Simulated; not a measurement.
## BaTe: optical spectrum from first principles

Wanted: where BaTe starts to absorb, how strongly, and its refractive index. The cell comes from an older database entry, whose edges can differ from later determinations, mostly by under a per cent.

Program: an electronic-structure code. Level of theory: DFT, PBE, plane-wave PAW, default files, scalar-relativistic, independent-particle optical response without local fields. Results are calculated unless marked as measured.

The database entry behind the starting cell differs from later determinations by our own check (about 2.5 % short), so it need not match the best structure at ambient conditions.

**1. Set-up**

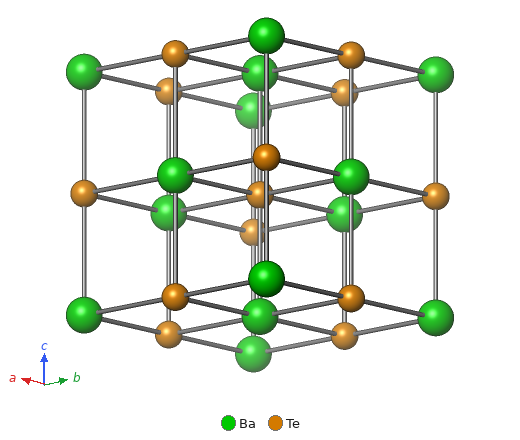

The cell as given, from a free direction (barium green, tellurium orange). This picture shows the conventional cell, with its axes. Some periodic images of atoms are drawn too.

**2. Ground state and bands**

First the ground state: is it a metal or has it a gap?

This step: DFT, PBE, plane-wave PAW, default files, scalar-relativistic, ground state.

The input, input.yaml:

```yaml
crystal:
  lattice:
    - [0.0, 3.41, 3.41]
    - [3.41, 0.0, 3.41]
    - [3.41, 3.41, 0.0]
  atoms:
    - { symbol: Ba, position: [0.0, 0.0, 0.0] }
    - { symbol: Te, position: [0.5, 0.5, 0.5] }
kpoints:
  mp_grid: { grid: [6, 6, 6] }
  band_path:
    path:
      - [[0.0, 0.0, 0.0], [0.5, 0.0, 0.5], [0.5, 0.25, 0.75], [0.375, 0.375, 0.75], [0.0, 0.0, 0.0], [0.5, 0.5, 0.5], [0.625, 0.25, 0.625], [0.5, 0.25, 0.75], [0.5, 0.5, 0.5], [0.375, 0.375, 0.75]]
      - [[0.625, 0.25, 0.625], [0.5, 0.0, 0.5]]
    npoints: 6
scf:
  occupations: { method: fermi_dirac, width: 0.05 }
  n_extra_bands: 6
hamiltonian:
  xc: pbe
  pseudopotentials: { kind: paw }
output:
  forces: true
  stress: true
  populations: true
  write_bands: true
  write_density: true
  write_potential: true
  elf: true
  volumetric_format: npy
```

The run is started by

```
> dft run input.yaml --threads 4 --pin off --max-ram 8192MiB --backend cpu --events-out ev --progress --plain --runs-dir out
```

Numbers of over 12 decimals in the logs are rounded to 6 here.

The program printed:

```text
scf.n_extra_bands = 6 over 13 filled bands (N_el = 26.0): the run solves 19 bands
Engine: dft, x86_64-unknown-linux-gnu
Pseudopotentials: kind: paw
Pseudopotential: Ba, paw, valence charge 10, recommended cutoff 420 eV (normal), Ba.paw
Pseudopotential: Te, paw, valence charge 16, recommended cutoff 420 eV (normal), Te.paw
Functional definition: PBE
  parameter kappa = 0.804
  parameter beta = 0.066725
  exchange = pbe_x(kappa = kappa, mu = beta*pi^2/3)
  correlation = pbe_c(beta = beta)
Crystal: 2 atoms, lattice volume = 79.304 Å³
Basis set: ecut = 420 eV, 1471 PW (Γ), exchange–correlation on 72×72×72 points (8 copies of the dense FFT grid, shifted against one another)
Bands: 19, of which v1, the nominal top of the filled ones, is band 13 counted from 1 (12 counted from 0)
Symmetry: 48 space group operations
Space group: Fm-3m (ITA 225), of the structure as read, at distance tolerance 4.3e-5 Å
k-points: 16 of 216
Non-local potential: Ba, projectors of the file, l = 0: 3, l = 1: 2, l = 2: 2, l = 3: 2
Non-local potential: Te, projectors of the file, l = 0: 2, l = 1: 2, l = 2: 2, l = 3: 2
PAW form: soft (Blöchl's): semilocal exchange-correlation on the pseudo side does not see the compensation charge
PAW one-centre angular grid: Ba, 194 points (default); XC on 64 Gauss nodes
PAW one-centre angular grid: Te, 590 points (default); XC on 64 Gauss nodes
Initial density: superposition of atomic densities (neutral atoms: chi_scale 0, normalization atom), corrected by the library's trained network
Initial wavefunctions: pseudopotential atomic-orbital guess
Functional: x = pbe(κ = 0.804, μ = 0.219515), c = pbe(β = 0.066725)
SCF iter   1: F=—  HF=-12933.042594 eV  |F-HF|=—  |Δ(HF+E_count)|=         —  Δρ=7.62e-4  dr2=1.18e-3  ethr=1.77e-3  ⟨swp⟩=10.4  Hψ=2072  notcnv=0  defer=2
preconditioner: auto → none  [insulator: Δε(μ)=1.403 eV  Ē_g=11.965 eV  σ=0.050 eV  W_gap=1.00  n_scr=14 (ndim 8)  ℏωp=15.6 eV  f_vac=0.005  D(μ)=0.00/eV (n_scr^D=0)  ε∞_Penn≈2.7]
SCF iter   2: F=—  HF=-12933.041831 eV  |F-HF|=—  |Δ(HF+E_count)|=   7.63e-4  Δρ=2.15e-4  dr2=3.26e-5  ethr=4.54e-6  ⟨swp⟩=2.2  Hψ=658  notcnv=0  defer=9
SCF iter   3: F=—  HF=-12933.041867 eV  |F-HF|=—  |Δ(HF+E_count)|=   3.64e-5  Δρ=8.96e-5  dr2=4.11e-6  ethr=1.25e-7  ⟨swp⟩=2.2  Hψ=427  notcnv=0  defer=9
SCF iter   4: F=—  HF=-12933.041879 eV  |F-HF|=—  |Δ(HF+E_count)|=   1.12e-5  Δρ=1.93e-5  dr2=1.34e-7  ethr=1.58e-8  ⟨swp⟩=2.0  Hψ=405  notcnv=0  defer=9
iter 5 did not close the SCF: its close was put off for the readings that it lacked (scf_convergence_deferred on its scf_iter line)
SCF iter   5: F=-12933.041879 eV  HF=-12933.041879 eV  |F-HF|=4.88e-9  |Δ(HF+E_count)|=   5.49e-7  Δρ=1.85e-6  dr2=1.97e-9  ethr=5.14e-10  ⟨swp⟩=2.0  Hψ=435  notcnv=0  defer=9
SCF iter   6: F=-12933.041879 eV  HF=-12933.041879 eV  |F-HF|=1.26e-10  |Δ(HF+E_count)|=   5.48e-9  Δρ=2.98e-7  dr2=2.53e-11  ethr=7.59e-12  ⟨swp⟩=11.0  Hψ=2241  notcnv=0
SCF 1 converged in 6 iterations: F = -12933.041879 eV  dr2 = 2.53e-11
  greatest PAW one-centre occupation: 0.998 electrons in one spin orbital (limit 2), on the Te atom at site 1 (counted from 0), in its partial waves of l = 2
NSCF: frozen V_eff on 62 k-points
SCF converged after 6 iterations
Free energy (F): -12933.041879 eV
Harris-Foulkes:  -12933.041879 eV  (|F-HF|=1.26e-10)
Internal energy: -12933.041879 eV  (E = F + TS)
E sigma→0 (E₀):  -12933.041879 eV
Entropy (-TS):   -0.000000 eV (-0.000 meV/atom)
Fermi energy:    7.947800 eV
--- Per-component energies (eV) ---
  E_band       = -311.754605
  E_kinetic    = 351.760864
  E_local      = -1764.003939  (includes V_loc(G=0)·N_el)
  E_nonlocal   = -252.606257
  E_hartree    = 1006.118541
  E_xc         = -294.194084
  E_vxc        = -242.209417  (∫ρ·V_xc dr)
  E_paw        = -9888.868720  (= ΣΔE_a)
  E_vpaw       = -416.932779  (= ΣTr[D̂ρ^β])
  E_aug_tail   = -0.000206  (compensation charges beyond the density's cutoff)
  E_ewald      = -2091.248078
  E_smearing   = -0.000000  (= −TS)
  E_closure    = 0.000000  (closes the sum)
  Σ components = -12933.041879   (vs F -12933.041879, Δ=0.00e0)
--- Forces (eV/Å), atoms counted from 1 ---
  atom   1  Ba    -0.00000000     0.00000000     0.00000000
  atom   2  Te     0.00000000    -0.00000000     0.00000000
  max |Σ_I F_I| component: 3.29e-29 eV/Å
--- Stress (GPa, compression-positive) ---
        3.814645      -0.000000      -0.000000
       -0.000000       3.814645      -0.000000
       -0.000000      -0.000000       3.814645
  P = ⅓ Tr σ = 3.8146 GPa (38.146 kbar)
--- Band table (eV; the first three rows and the last of 16) ---
  k-point 0: bands = [... 9 lower, -2.4259, 7.2320, 7.2320, 7.2320, 10.1957, 10.1957, 10.1957, 10.5461, ... 2 higher]
  k-point 1: bands = [... 9 lower, -2.1529, 6.3955, 6.8211, 6.8211, 10.2507, 10.5491, 10.5491, 11.6390, ... 2 higher]
  k-point 2: bands = [... 9 lower, -1.6692, 5.2963, 6.2406, 6.2406, 10.6808, 11.4708, 11.4708, 13.0208, ... 2 higher]
  k-point 15: bands = [... 9 lower, -1.9783, 6.0902, 6.2171, 6.5035, 9.7659, 11.8868, 12.2437, 12.9151, ... 2 higher]
--- Löwdin populations: 2 sites ---
  site symbol       q [e]
     0     Ba      8.4446
     1     Te     17.2603
  spilling = 0.011350 (of n_electrons = 26.000000)
```

The job ended after 2 s (4 threads of Intel Xeon 6975P-C (Granite Rapids), shared host; peak memory 0.52 GiB).

In the SCF lines HF is the Harris–Foulkes energy and dr2 the Hartree energy of the density residual, in eV; the loop may stop once dr2 is under the threshold and the program's other checks hold. Hψ counts applications of the Hamiltonian.

This step gave:

| Quantity | Value |
| --- | --- |
| free energy | -12933.0419 eV |
| Fermi energy | 7.948 eV |
| gap by band count | 1.428 eV |
| electrons | 26 |
| symmetry operations | 48 |
| pressure | 3.815 GPa |
| volume | 79.30 Å³ |
| gap on the path | 1.428 eV |
| least direct gap on the path | 1.769 eV |

There is a gap, 1.43 eV on the path, so no carriers' term is needed. The cell is left with a pressure of 3.8 GPa, as it stands unrelaxed at this level.

Electronic bands along the path, in eV, zero at the Fermi level; v1 is the highest filled band, c1 the lowest empty one:

```tsv
point	v4	v3	v2	v1	c1	c2	c3	c4
Γ	-10.37	-0.72	-0.72	-0.72	2.25	2.25	2.25	2.60
X	-10.15	-1.78	-1.06	-1.06	0.71	3.94	4.38	5.35
W	-9.85	-2.08	-1.63	-1.63	2.83	2.83	4.42	4.80
K	-9.87	-2.03	-1.73	-1.51	1.84	4.46	4.66	4.82
Γ	-10.37	-0.72	-0.72	-0.72	2.25	2.25	2.25	2.60
L	-9.39	-3.09	-1.94	-1.94	3.52	4.32	4.43	4.43
U	-9.87	-2.03	-1.73	-1.51	1.84	4.46	4.66	4.82
W	-9.85	-2.08	-1.63	-1.63	2.83	2.83	4.42	4.80
L	-9.39	-3.09	-1.94	-1.94	3.52	4.32	4.43	4.43
K	-9.87	-2.03	-1.73	-1.51	1.84	4.46	4.66	4.82
jump to U	-9.87	-2.03	-1.73	-1.51	1.84	4.46	4.66	4.82
X	-10.15	-1.78	-1.06	-1.06	0.71	3.94	4.38	5.35
```

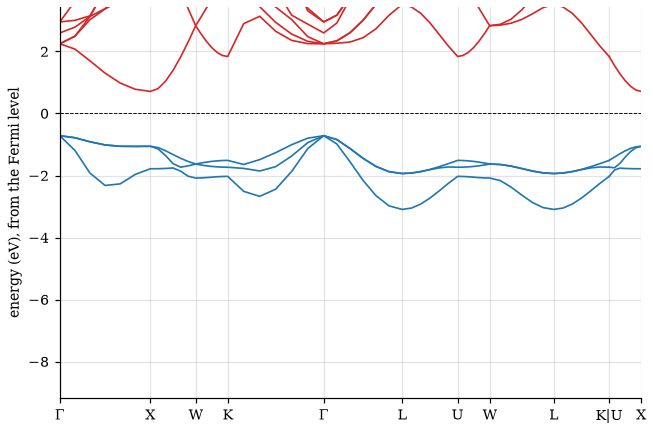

Electronic bands along the path; lines of filled and empty bands in two colours.

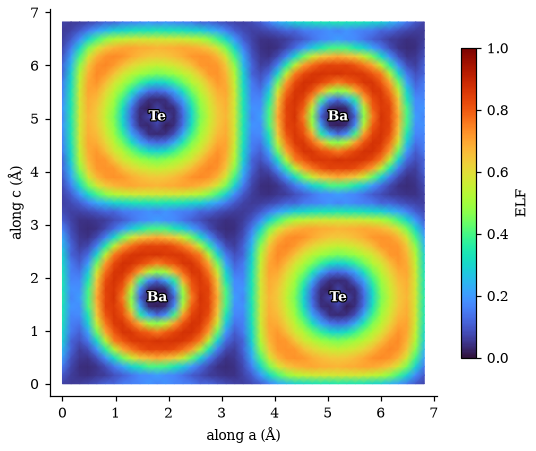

ELF in the ac plane of the conventional cell at fractional y = 0.000, with atoms of Ba and Te within 0.2 Å of it. It is the smooth field of the valence electrons, not physical close to the nuclei. The map starts off the cell's origin, so that atoms lie inside it.

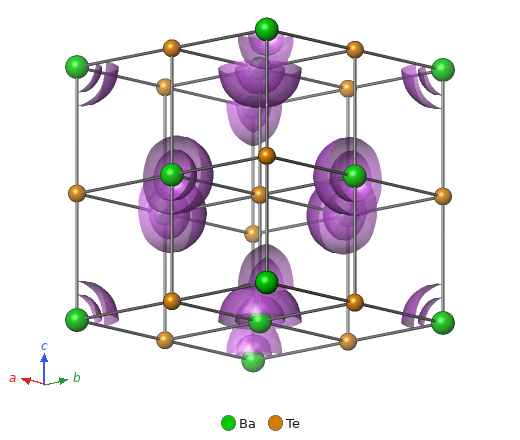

Surface of ELF = 0.79.

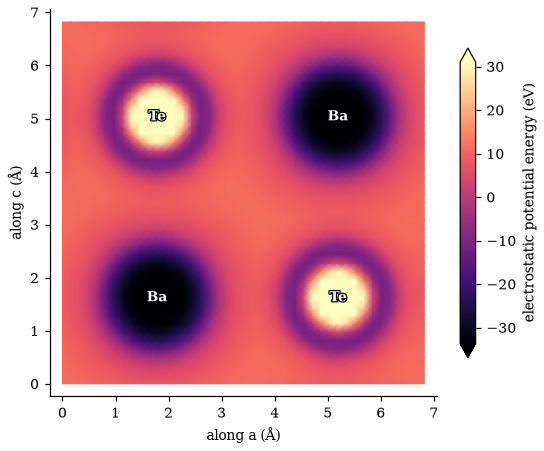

Electrostatic potential energy in the ac plane of the conventional cell at fractional y = 0.000, with atoms of Ba and Te within 0.2 Å of it. With pseudopotentials it is smooth inside the atoms' cores, unlike the true potential. The map starts off the cell's origin, so that atoms lie inside it.

**3. Spectrum**

With the density converged, the vertical transitions are summed over the zone.

This step: DFT, PBE, plane-wave PAW, default files, scalar-relativistic, independent-particle optical response without local fields.

input.yaml, the sections that differ from step 2:

```yaml
kpoints:
  mp_grid: { grid: [6, 6, 6] }
scf:
  occupations: { method: fixed }
output:
  optics:
    e_range: [0, 20]
    de: 0.05
    sigma: 0.15
    nscf_kmesh: { grid: [8, 8, 8] }
    bands: { spectra_wanted_up_to: 20 }
# crystal, hamiltonian: as in step 2
```

The program printed:

```text
[...]
Crystal: 2 atoms, lattice volume = 79.304 Å³
Basis set: ecut = 420 eV, 1471 PW (Γ)
Bands: 17, of which v1, the nominal top of the filled ones, is band 13 counted from 1 (12 counted from 0)
Symmetry: 48 space group operations
[...]
k-points: 16 of 216
[...]
SCF iter   1: F=—  HF=-12933.042749 eV  |F-HF|=—  |Δ(HF+E_count)|=         —  Δρ=7.91e-4  dr2=1.28e-3  ethr=1.77e-3  ⟨swp⟩=6.1  Hψ=1341  notcnv=0  defer=23
[...]
SCF iter   7: F=-12933.041885 eV  HF=-12933.041885 eV  |F-HF|=0.00e0  |Δ(HF+E_count)|=  1.56e-10  Δρ=3.32e-8  dr2=8.45e-13  ethr=1.00e-12  ⟨swp⟩=6.4  Hψ=1415  notcnv=0
SCF 1 converged in 7 iterations: F = -12933.041885 eV  dr2 = 8.45e-13
[...]
NSCF: frozen V_eff on 29 k-points
output.optics: what the bands over the 52 summed would add to eps1, eps2 and the energy-loss function is held between a lower and an upper bound (6 Lanczos steps). eps1, eps2 and their loss function (loss_summed_bands) are given on every row as the summed bands alone make them. Along an axis, on a row where the two bounds hold the loss function to about 1 % of the greater of itself and 0.5 % of |1/eps|, its cell (loss_completed) is given, with the completed eps1 and eps2 that it is formed of (a cell that is left empty reads nan in the table and null in the record). The two bounds hold it so along every axis on all 401 rows up to 20.000 eV. [rest of the remark cut]
SCF converged after 7 iterations
Free energy (F): -12933.041885 eV
[...]
Internal energy: -12933.041885 eV  (E = F + TS)
E sigma→0 (E₀):  -12933.041885 eV
Fermi energy:    7.232026 eV
[...]
--- Band table (eV; the first three rows and the last of 16) ---
  k-point 0: bands = [... 9 lower, -2.4259, 7.2320, 7.2320, 7.2320, 10.1957, 10.1957, 10.1957, 10.5461]
  k-point 1: bands = [... 9 lower, -2.1529, 6.3955, 6.8211, 6.8211, 10.2507, 10.5491, 10.5491, 11.6390]
  k-point 2: bands = [... 9 lower, -1.6692, 5.2963, 6.2406, 6.2406, 10.6808, 11.4708, 11.4708, 13.0208]
  k-point 15: bands = [... 9 lower, -1.9783, 6.0902, 6.2171, 6.5035, 9.7659, 11.8868, 12.2437, 12.9151]
```

Elapsed: 5.9 s, on 4 threads; peak memory 0.92 GiB.

Read-outs, printed or worked out from the files:

```
electronic dielectric constant ε∞, mean over x, y and z (by symmetry where fewer were run)                                                          : 6.988
absorption onset, first axis (α over 10⁴ cm⁻¹, or the direct gap if that lies higher)                                                               : 1.769 eV
main peak of Im epsilon, first axis                                                                                                                 : 5.148 eV
photocurrent from vertical transitions in a film 500 nm thick on a perfect mirror (two passes), AM1.5G, no front reflection, all carriers collected : 20.39 mA/cm²
least direct gap on the mesh                                                                                                                        : 1.769 eV
bands summed                                                                                                                                        : 52
spectra valid up to                                                                                                                                 : 25.61 eV
program's estimate of the k-sum error in Im epsilon                                                                                                 : 0.12 %
electrons in the f-sum                                                                                                                              : 20.08
```

Table of Im ε, any direction by photon energy; read off at these points:

```tsv
photon energy (eV)	Im ε, any direction
1.0	0
2.0	2.54
3.0	4.56
4.0	6.93
5.0	9.27
5.2	9.39
6.0	8.38
7.0	4.88
8.0	1.80
9.0	1.49
10.0	0.643
11.0	0.912
11.2	1.59
12.0	0.749
13.0	0.842
14.0	1.03
15.0	1.19
16.0	1.50
17.0	2.50
17.2	2.60
18.0	2.06
19.0	0.459
20.0	0.777
```

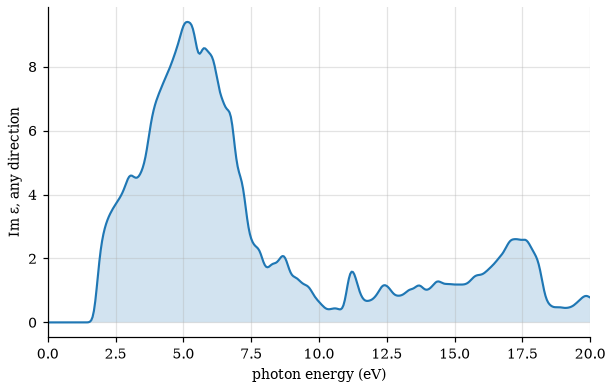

Im ε, any direction, plotted against photon energy.

Re ε, any direction against photon energy:

```tsv
photon energy (eV)	Re ε, any direction
0	6.99
2	9.68
4	7.32
6	-0.111
8	-1.59
10	-0.431
12	0.841
14	1.02
16	1.20
18	-1.05
20	-0.0111
```

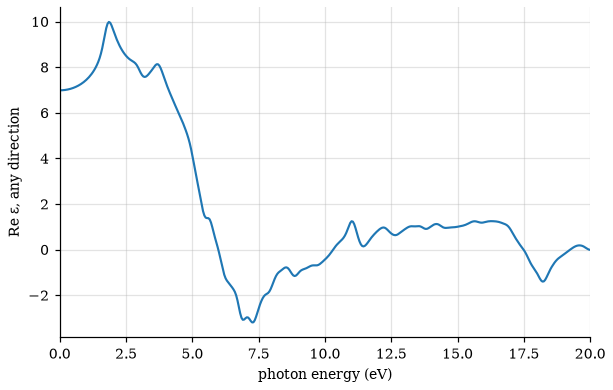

Re ε, any direction, plotted against photon energy.

The reflectivity at normal incidence, any direction has structure finer than the step of the table below, so its rows give means over 2 eV, whole bins alone (the curve runs from 0 to 20 eV). Peaks (eV: height): 7.3: 53.4, 8.9: 39.0, 11.4: 14.5, 18.4: 56.2.

Table of reflectivity at normal incidence, any direction by photon energy; means over each step:

```tsv
photon energy (eV)	reflectivity at normal incidence, any direction (%)
2	25.5
4	30.1
6	40.2
8	42.8
10	25.2
12	7.09
14	5.54
16	8.64
18	35.0
```

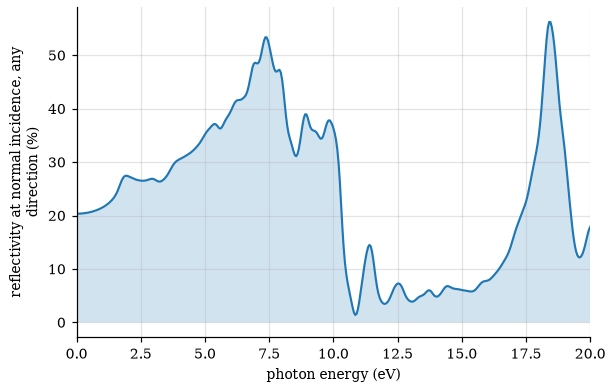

Reflectivity at normal incidence, any direction against photon energy.

Values under 1 per cm are given as 1. The absorption coefficient, any direction by photon energy:

```tsv
photon energy (eV)	absorption coefficient, any direction (1/cm)
0.00	1
2.00	82080
4.00	4.8e5
6.00	1.3e6
8.00	1.1e6
10.00	7.9e5
12.00	4.6e5
14.00	6.5e5
16.00	9.8e5
18.00	2.4e6
20.00	1.3e6
```

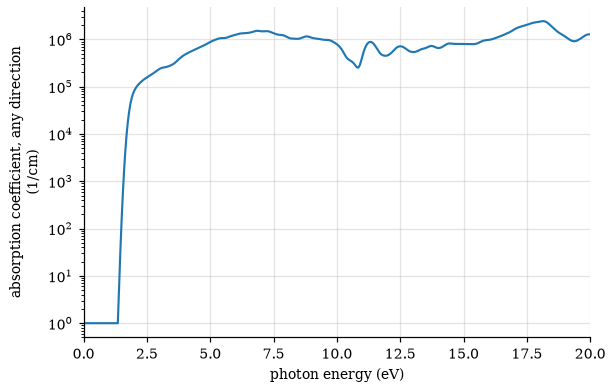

Absorption coefficient, any direction, plotted against photon energy.

The loss function −Im 1/ε at q → 0, any direction has structure finer than the step of the table below, so its rows give means over 1 eV, whole bins alone (the curve runs from 0 to 20 eV). Peaks (eV: height): 10.3: 2.38, 11.6: 1.13, 19.2: 2.14.

The loss function −Im 1/ε at q → 0, any direction by energy loss; means over each step:

```tsv
energy loss (eV)	loss function −Im 1/ε at q → 0, any direction
1	3.2e-6
2	0.0225
3	0.0528
4	0.0676
5	0.0926
6	0.122
7	0.150
8	0.328
9	0.478
10	1.30
11	0.720
12	0.723
13	0.583
14	0.489
15	0.481
16	0.397
17	0.369
18	0.389
19	1.53
```

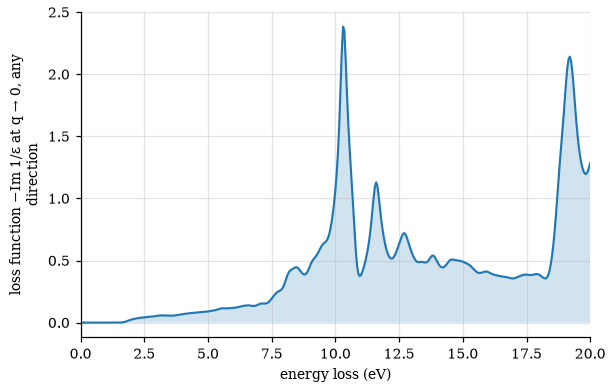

Loss function −Im 1/ε at q → 0, any direction against energy loss.

From ε follow the optical constants at some laser and lamp lines:

```tsv
wavelength (nm)	n	k	R (%)	1/α
1550	2.70	0.000	21.0	over 1 mm
1064	2.77	0.000	22.0	over 1 mm
800	2.93	0.004	24.1	18 µm
633	3.15	0.366	27.4	138 nm
532	3.02	0.572	26.7	74 nm
248	2.67	1.736	35.2	11 nm
193	1.68	2.087	41.8	7.4 nm
```

Rows near the edge hang on the gap, which this functional as a rule makes too small, and phonon-assisted absorption is left out.

The f-sum over the summed bands holds 20.1 of the cell's 26 electrons outside the frozen cores, 18 of which lie in bands more than 12 eV below the Fermi level, whose transitions come at higher energies. Up to 20 eV the strength has a mean oscillator energy of 6.5 eV, well above the main peak, so higher transitions carry much of it.

(Part 1 of 2 ends here.)

[Logs are printed without paths, hosts, clocks, repeated set-up lines and the standing remarks that a program may print on its own settings, such as how far it seeks lower states.]

[Hosts, paths, dates, database ids (printed as entryN), source tags and the programs' standing remarks are cut or masked in the printed files.]
